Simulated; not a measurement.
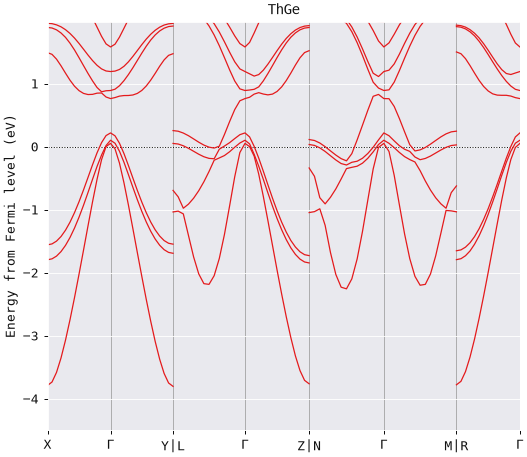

Band structure. Energies are counted from the Fermi level.

The material is ThGe, space group P-1 (No. 2), 2 atoms in the cell, cell strained at random at fixed volume; a = 4.35 Å, b = 4.26 Å, c = 4.30 Å, α = 60.21°, β = 59.06°, γ = 58.22°.

Computed with an electronic-structure code: BPBE, built-in PAW, no spin polarisation, no spin-orbit coupling, 8×8×8 k mesh, 420 eV cutoff, cold smearing of 0.1 eV.

> Metal, semiconductor or insulator?

A metal: bands cross the Fermi level along this path.

> On which lines of the path do bands cross the Fermi level?

Bands cross the Fermi level on every line of the path.

The potentials were made for another functional. Spin-orbit coupling is left out, which matters for Th. In reduced coordinates of the cell that was run, X is (0, 0, −0.5), Y is (0.5, 0.5, 0.5), L is (0.5, 0.5, 0), Z is (0, −0.5, 0), N is (0, −0.5, −0.5), M is (0.5, 0, 0.5) and R is (0.5, 0, 0).

Cost: the BPBE band structure behind this (2 atoms in its input) needed 8 s (wall time) on 2 threads of Arm Neoverse V2, with a peak memory of 0.52 GiB. The host was shared, so the time is rough. The program was a development build.
